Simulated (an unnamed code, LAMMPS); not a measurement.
**Hybrid functionals on glassy CaAl2Si6O16 (125 atoms)**

Aim: see how levels and forces of glassy CaAl2Si6O16 (125 atoms) change from semilocal to hybrid functionals, and at what cost.

Method: Kohn-Sham DFT, PBE, PAW (set soft_2), plane waves, in the unnamed code.

**Experiments to compare with.** A Ca0.125Al0.25Si0.75O2 glass plate was measured by high-energy x-ray diffraction at 20 K and the Ca-O distance was fitted in the PDF (“Polyhedral units and network connectivity in calcium aluminosilicate glasses from high-energy x-ray diffraction”, 2000, arxiv:cond-mat/0007490): nearest Ca–O distance 2.32 Å; number of O about Ca 5.3.

## 1. Starting point

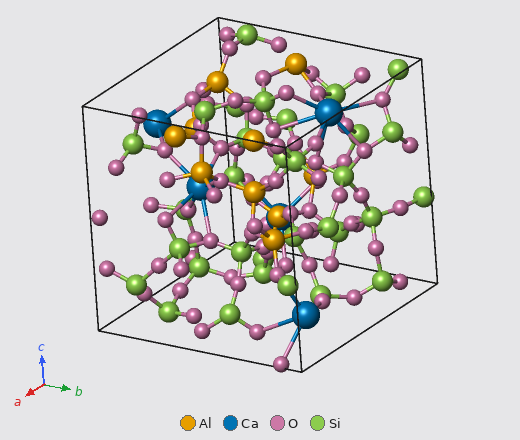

Start, viewed slightly off an axis; aluminium orange, calcium blue, oxygen pink, silicon green. Bonds to atoms that aren't drawn are left out. Some periodic images of atoms are drawn too.

The cell holds 125 atoms: 10 Al, 5 Ca, 80 O and 30 Si. Its edges and angles: a = 11.753 Å, b = 11.753 Å, c = 11.753 Å, α = 90.0°, β = 90.0°, γ = 90.0°. 125 atoms (10 Al, 5 Ca, 80 O, 30 Si) placed at random at 2.61 g/cm³, melted at 4500 K for 20 ps at fixed volume with the Morse and Coulomb pair potential with partial charges (Pedone, Malavasi, Menziani, Cormack and Segre, J. Phys. Chem. B 110, 11780 (2006)). Quenched from 4500 K to 300 K at 10 K/ps and fixed volume, held 20 ps at zero pressure.

Before any run, some limits are plain. The quench rate of 10 K/ps far exceeds what a furnace or splat quench reaches, so expect more defects and frozen-in strain than in a real sample. The starting topology of bonds comes from the classical model, and needn't be the one that DFT or experiment would give. The Brillouin zone is sampled at Γ only, in a cell whose shortest periodic width is 12 Å.

## 2. How the cell was made

A classical potential supplies the starting structure, since it reaches far longer times than DFT.

This step: classical MD, Morse and Coulomb pair potential with partial charges (Pedone, Malavasi, Menziani, Cormack and Segre, J. Phys. Chem. B 110, 11780 (2006)) (LAMMPS 22 Jul 2025 - Update 4).

in.lmp

```
# melt-quench of Al10Ca5O80Si30
units metal
atom_style charge
boundary p p p
region box block 0 11.8170 0 11.8170 0 11.8170
create_box 4 box
mass 1 26.9815   # Al
mass 2 40.0780   # Ca
mass 3 15.9990   # O
mass 4 28.0850   # Si
create_atoms 1 random 10 25586 NULL overlap 1.5 maxtry 2000
create_atoms 2 random 5 25593 NULL overlap 1.5 maxtry 2000
create_atoms 3 random 80 25600 NULL overlap 1.5 maxtry 2000
create_atoms 4 random 30 25607 NULL overlap 1.5 maxtry 2000
pair_style hybrid/overlay pedone 5.5 coul/long 8.0
pair_coeff * * coul/long
pair_coeff 1 3 pedone 0.361581 1.900442 2.164818 0.9   # Al-O
pair_coeff 2 3 pedone 0.030211 2.241334 2.923245 5   # Ca-O
pair_coeff 3 3 pedone 0.042395 1.379316 3.618701 22   # O-O
pair_coeff 3 4 pedone 0.340554 2.006700 2.100000 1   # Si-O
set type 1 charge 1.8
set type 2 charge 1.2
set type 3 charge -1.2
set type 4 charge 2.4
kspace_style pppm 1.0e-4
neigh_modify delay 0 every 1 check yes
thermo_style custom step time temp pe press density
thermo_modify norm yes
timestep 0.002
thermo 100
min_style cg
minimize 1e-4 1e-4 200 2000
reset_timestep 0
velocity all create 4500 25587 mom yes dist gaussian
# [... 11 lines left out ...]
fix md all nvt temp 4500 300 0.2
run 210000 post no
unfix md
thermo 3333
fix md all npt temp 300 300 0.2 iso 0 0 2
run 10000 post no
unfix md
write_dump all custom glass.dump id type xs ys zs modify sort id
```

Launch:

```sh
$ lmp -in in.lmp -log none -nocite
```

Numbers of over 12 decimals in the logs are rounded to 6 here.

The log of the run:

```text
LAMMPS (22 Jul 2025 - Update 4)
Created orthogonal box = (0 0 0) to (11.817 11.817 11.817)
Created 10 atoms
Created 5 atoms
Created 80 atoms
Created 30 atoms
PPPM initialization ...
  G vector (1/distance) = 0.37491746
  grid = 12 12 12
  estimated relative force accuracy = 8.9291765e-05
   Step          Time           Temp          PotEng         Press         Density
         0   0              0             -2.1859784      605761.18      2.6090081
        79   0.158          0             -15.887874      6758.1516      2.6090081
Minimization stats:
  Stopping criterion = energy tolerance
  Energy initial, next-to-last, final =
     -2.18597844248132  -15.8863668282084  -15.8878740810044
  Force two-norm initial, final = 371.85918 2.7969677
  Iterations, force evaluations = 79 96
   Step          Time           Temp          PotEng         Press         Density
         0   0              4500          -15.887874      53445.18       2.6090081
       500   1              1912.8329     -15.65946      -3820.1927      2.6090081
      1000   2              1979.972      -15.731074      12715.213      2.6090081
   Step          Time           Temp          PotEng         Press         Density
      1000   2              1979.972      -15.731074      12715.213      2.6090081
      1666   3.332          5437.8641     -15.298937      73054.099      2.6090081
      3332   6.664          5088.1599     -15.218182      78402.793      2.6090081
      4998   9.996          4489.991      -15.287177     -1698.0455      2.6090081
      6664   13.328         4893.7368     -15.257512      30653.867      2.6090081
      8330   16.66          4273.8094     -15.287596      15620.143      2.6090081
      9996   19.992         4478.1684     -15.173179      47634.724      2.6090081
[... 1 line left out ...]
   Step          Time           Temp          PotEng         Press         Density
[... 12 lines left out ...]
   Step          Time           Temp          PotEng         Press         Density
[... 1 line left out ...]
    223311   446.622        298.7614      -16.057019     -18279.871      2.6060016
    226644   453.288        296.77513     -16.057969      323.9945       2.6230181
    229977   459.954        344.8129      -16.052563      9018.3903      2.6583406
    231000   462            351.34261     -16.06552       2907.4714      2.6520808
```

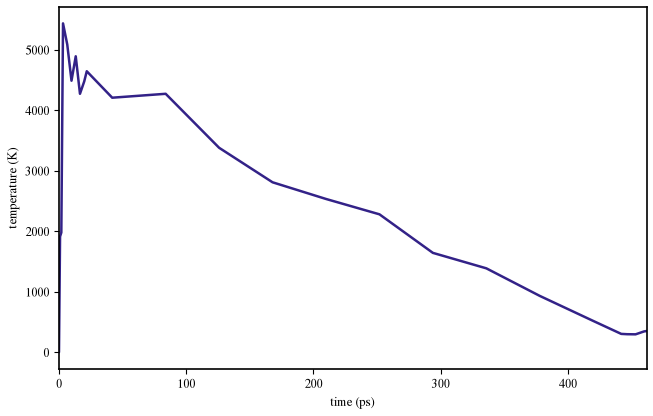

Temperature against time.

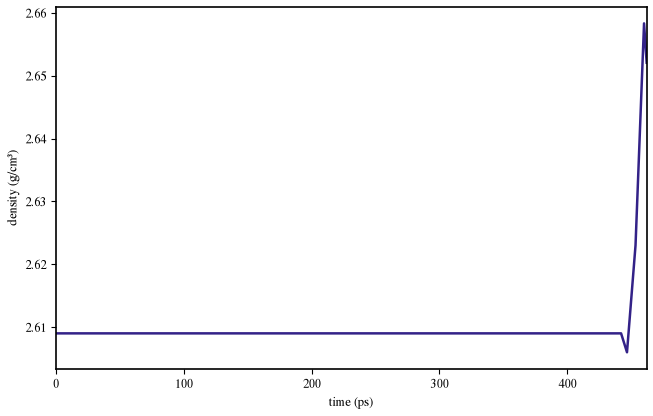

Density against time.

## 3. Plane-wave single point

The first run fixes the reference, at a cutoff of 420 eV.

input.yaml

```yaml
crystal:
  lattice:
    - [11.75268, 0.0, 0.0]
    - [0.0, 11.75268, 0.0]
    - [0.0, 0.0, 11.75268]
  atoms:
    - { symbol: Al, position: [0.90781, 0.77729, 0.95352] }
    - { symbol: Al, position: [0.71307, 0.62387, 0.61921] }
    - { symbol: Al, position: [0.58129, 0.25973, 0.78334] }
    - { symbol: Al, position: [0.8447, 0.79751, 0.49028] }
    - { symbol: Al, position: [0.99389, 0.44821, 0.94613] }
    - { symbol: Al, position: [0.33322, 0.2096, 0.88294] }
    - { symbol: Al, position: [0.24819, 0.54822, 0.99241] }
    - { symbol: Al, position: [0.87724, 0.48503, 0.74647] }
    - { symbol: Al, position: [0.35499, 0.48307, 0.34291] }
    - { symbol: Al, position: [0.10695, 0.50129, 0.43336] }
    - { symbol: Ca, position: [0.14692, 0.34185, 0.23187] }
    - { symbol: Ca, position: [0.81456, 0.90985, 0.16494] }
    - { symbol: Ca, position: [0.51524, 0.02373, 0.73512] }
    - { symbol: Ca, position: [0.3865, 0.79264, 0.87601] }
    - { symbol: Ca, position: [0.6835, 0.33692, 0.57919] }
    - { symbol: O, position: [0.49964, 0.3221, 0.67537] }
    - { symbol: O, position: [0.96484, 0.03909, 0.26982] }
    - { symbol: O, position: [0.39721, 0.86065, 0.06861] }
    - { symbol: O, position: [0.20091, 0.95576, 0.07896] }
    - { symbol: O, position: [0.18478, 0.21561, 0.38371] }
    - { symbol: O, position: [0.72699, 0.96114, 0.74992] }
    - { symbol: O, position: [0.42051, 0.58938, 0.40156] }
    - { symbol: O, position: [0.43869, 0.2858, 0.06941] }
    - { symbol: O, position: [0.13422, 0.69376, 0.69944] }
    - { symbol: O, position: [0.17422, 0.9152, 0.87222] }
    - { symbol: O, position: [0.8781, 0.70567, 0.07627] }
    - { symbol: O, position: [0.72152, 0.74151, 0.69414] }
    - { symbol: O, position: [0.40082, 0.71987, 0.64578] }
    - { symbol: O, position: [0.27787, 0.09716, 0.80503] }
    - { symbol: O, position: [0.36434, 0.49553, 0.64546] }
    - { symbol: O, position: [0.77064, 0.31877, 0.03446] }
    - { symbol: O, position: [0.33162, 0.91773, 0.70698] }
    [... 87 atom lines left out ...]
    - { symbol: Si, position: [0.52991, 0.14543, 0.3814] }
    - { symbol: Si, position: [0.78174, 0.08509, 0.76136] }
    - { symbol: Si, position: [0.73485, 0.42082, 0.95043] }
    - { symbol: Si, position: [0.59379, 0.89671, 0.46509] }
    - { symbol: Si, position: [0.93159, 0.15671, 0.20586] }
    - { symbol: Si, position: [0.69995, 0.83119, 0.78888] }
kpoints:
  mp_grid: { grid: [1, 1, 1] }
hamiltonian:
  xc: pbe
scf:
  occupations: { method: fixed }
output:
  forces: true
  stress: true
  populations: true
  dos:
    method: { smearing: { sigma: 0.08 } }
    de: 0.1
    projected: { site_lists: { Al: [Al], Ca: [Ca], O: [O], Si: [Si] } }
  eigenvalues: true
  write_density: true
  write_potential: true
  volumetric_format: npy
```

Launch:

```sh
$ dft run input.yaml --threads 6 --pin off --max-ram 102400MiB --backend cuda --events-out ev --progress --plain --runs-dir out
```

The log of the run:

```text
Engine: dft, x86_64-unknown-linux-gnu
Pseudopotentials: kind: paw
Pseudopotential: Al, paw, valence charge 3, recommended cutoff 420 eV (normal), Al.paw
Pseudopotential: Ca, paw, valence charge 10, recommended cutoff 420 eV (normal), Ca.paw
Pseudopotential: O, paw, valence charge 6, recommended cutoff 420 eV (normal), O.paw
Pseudopotential: Si, paw, valence charge 4, recommended cutoff 420 eV (normal), Si.paw
[... 5 lines on functional and potentials left out ...]
device memory: the entry about to start is reckoned to put 4.8 GiB on a device that reports 53.2 GiB free
GPU FFT provider: cuFFT
GPU libraries: cuBLAS 13.8.2, cuFFT 12.4.0, cuSOLVER 12.3.4
Crystal: 125 atoms, lattice volume = 1623.345 Å³
Basis set: ecut = 420 eV, 31559 PW (Γ), exchange–correlation on 160×160×160 points (8 copies of the dense FFT grid, shifted against one another)
Bands: 465, of which v1, the nominal top of the filled ones, is band 340 counted from 1 (339 counted from 0)
Symmetry: 1 space group operations
Space group: P1 (ITA 1), of the structure as read, at distance tolerance 1.2e-4 Å
k-points: 1
[... 9 lines on functional and potentials left out ...]
Initial density: superposition of atomic densities (neutral atoms: chi_scale 0, normalization atom), corrected by the library's trained network
Initial wavefunctions: pseudopotential atomic-orbital guess
GPU buffer pool allocated for 512000 grid points (all kernels)
GPU transforms: local potential and band sums: pruned to the plane-wave sphere, on 80×80×80
Functional: x = pbe(κ = 0.804, μ = 0.219515), c = pbe(β = 0.066725)
SCF iter   1: F=—  HF=-79066.816691 eV  |F-HF|=—  |Δ(HF+E_count)|=         —  Δρ=2.24e-3  dr2=1.08e-1  ethr=1.77e-3  ⟨swp⟩=6.0  Hψ=1829  notcnv=0  defer=123
preconditioner: auto → Resta (q_TF=auto, 2.360 Å⁻¹)  ε∞=3.2  [insulator: Δε(μ)=3.645 eV  Ē_g=16.232 eV  n_scr=364 (ndim 8)  ℏωp=23.9 eV  f_vac=0.127  ε∞_Penn≈3.2]
SCF iter   2: F=—  HF=-79066.821054 eV  |F-HF|=—  |Δ(HF+E_count)|=   4.36e-3  Δρ=1.16e-3  dr2=2.60e-2  ethr=1.58e-5  ⟨swp⟩=4.0  Hψ=781  notcnv=0  defer=123
SCF iter   3: F=—  HF=-79066.824225 eV  |F-HF|=—  |Δ(HF+E_count)|=   3.17e-3  Δρ=5.01e-4  dr2=6.71e-3  ethr=3.82e-6  ⟨swp⟩=3.0  Hψ=600  notcnv=0  defer=123
SCF iter   4: F=—  HF=-79066.822965 eV  |F-HF|=—  |Δ(HF+E_count)|=   1.26e-3  Δρ=1.85e-4  dr2=6.10e-4  ethr=9.87e-7  ⟨swp⟩=2.0  Hψ=600  notcnv=0  defer=123
SCF iter   5: F=—  HF=-79066.823017 eV  |F-HF|=—  |Δ(HF+E_count)|=   5.21e-5  Δρ=1.12e-4  dr2=1.78e-4  ethr=8.96e-8  ⟨swp⟩=2.0  Hψ=661  notcnv=0  defer=123
SCF iter   6: F=—  HF=-79066.823026 eV  |F-HF|=—  |Δ(HF+E_count)|=   8.59e-6  Δρ=3.04e-5  dr2=1.43e-5  ethr=2.61e-8  ⟨swp⟩=2.0  Hψ=596  notcnv=0  defer=122
SCF iter   7: F=—  HF=-79066.823791 eV  |F-HF|=—  |Δ(HF+E_count)|=   7.66e-4  Δρ=1.33e-5  dr2=2.46e-6  ethr=2.10e-9  ⟨swp⟩=2.0  Hψ=805  notcnv=0  defer=122
SCF iter   8: F=—  HF=-79066.823793 eV  |F-HF|=—  |Δ(HF+E_count)|=   1.62e-6  Δρ=6.92e-6  dr2=6.81e-7  ethr=3.62e-10  ⟨swp⟩=2.0  Hψ=602  notcnv=0  defer=122
SCF iter   9: F=-79066.823793 eV  HF=-79066.823793 eV  |F-HF|=1.73e-8  |Δ(HF+E_count)|=   1.90e-7  Δρ=1.67e-6  dr2=4.16e-8  ethr=1.47e-11  ⟨swp⟩=23.0  Hψ=4912  notcnv=0
SCF 1 converged in 9 iterations: F = -79066.823793 eV  dr2 = 4.16e-8
  greatest PAW one-centre occupation: 0.995 electrons in one spin orbital (limit 2), on the Ca atom at site 13 (counted from 0), in its partial waves of l = 0
SCF converged after 9 iterations
Free energy (F): -79066.823793 eV
Harris-Foulkes:  -79066.823793 eV  (|F-HF|=1.73e-8)
Internal energy: -79066.823793 eV  (E = F + TS)
E sigma→0 (E₀):  -79066.823793 eV
Fermi energy:    4.441766 eV
--- Per-component energies (eV) ---
  E_band       = -3154.322394
  E_kinetic    = 17331.943945
  E_local      = -44626.426590  (includes V_loc(G=0)·N_el)
  E_nonlocal   = 4999.179426
  E_hartree    = 16363.805028
  E_xc         = -8726.245856
  E_vxc        = -10191.518852  (∫ρ·V_xc dr)
  E_paw        = -37086.693393  (= ΣΔE_a)
  E_vpaw       = -3395.318007  (= ΣTr[D̂ρ^β])
  E_aug_tail   = 0.205577  (compensation charges beyond the density's cutoff)
  E_ewald      = -27322.591931
  E_smearing   = -0.000000  (= −TS)
  E_closure    = -0.000000  (closes the sum)
  Σ components = -79066.823793   (vs F -79066.823793, Δ=0.00e0)
--- Forces (eV/Å), atoms counted from 1 ---
  atom   1  Al     2.91893634    -1.56761554    -1.12304182
  atom   2  Al    -1.03389951    -1.44012252    -1.71370412
  atom   3  Al    -0.55188279     0.96966751     0.61236243
  atom   4  Al     0.28653085    -0.87763548     0.33124206
  atom   5  Al    -0.48377210     1.73779877     1.07208126
  atom   6  Al     0.34406195     1.36097409    -0.80202064
  atom   7  Al    -1.14926461     0.88013954     0.02084794
  atom   8  Al     0.93094355     0.67889766    -2.49849340
  atom   9  Al    -0.03090451    -1.50276660    -2.44439650
  atom  10  Al    -0.68230979     0.14481703     3.39422843
  atom  11  Ca     0.05598329    -0.49745444     0.67781093
  atom  12  Ca    -0.91683947    -0.96479718    -0.02131482
  atom  13  Ca     0.47697577     0.06370911     0.62479335
  atom  14  Ca     0.55872411     0.30547240     0.13961745
[...]
atom 124  Si     1.59438719     1.29655178     0.15165427
  atom 125  Si    -0.61617738     0.56135862     1.11593350
  max |Σ_I F_I| component: 7.22e-5 eV/Å
--- Stress (GPa, compression-positive) ---
        5.873709       0.811696       0.876192
        0.811690       9.916652       0.275811
        0.876192       0.275808       6.354978
  P = ⅓ Tr σ = 7.3818 GPa (73.818 kbar)
--- Band table (eV) ---
  k-point 0: bands = ["-36.3429", "-35.8664", "-35.4459", "-35.2094", [... 449 levels ...], "13.8875", "13.9259", "13.9434", "13.9656", "13.9802", "14.0054", "14.0748", "14.0842", "14.0973", "14.1703", "14.2071", "14.2186"]
--- Löwdin populations: 125 sites ---
  site symbol       q [e]
     0     Al      1.6589
     1     Al      1.6406
     2     Al      1.7851
[...]
124     Si      2.2535
  spilling = 0.012717 (of n_electrons = 680.000000)
```

Wall time 3.8 s (1 × NVIDIA H100 80GB HBM3 with 6 threads of AMD EPYC 7R13 (Zen 3), shared host); peak memory 1.2 GiB; 6.3 s of CPU time.

That memory is the host's; the program planned up to 4.8 GiB on the GPU.

Read from the output:

* free energy: -79066.8238 eV
* free energy per atom: -632.5346 eV/atom
* SCF cycles: 9
* pressure: 7.382 GPa
* r.m.s. force component: 1.221 eV/Å
* longest force: 5.769 eV/Å
* Fermi energy: 4.442 eV
* gap (highest filled to lowest empty level): 3.451 eV
* spilling of the projection: 0.01272

The r.m.s. force component of 1.2 eV/Å and the pressure of 7.4 GPa set the scale for the differences below.

[end of part 1 of 4]

[Logs are printed without paths, hosts, clocks, repeated set-up lines and the standing remarks that a program may print on its own settings, such as how far it seeks lower states.]

[Hosts, paths, dates, database ids (printed as entryN), source tags and the programs' standing remarks are cut or masked in the printed files.]
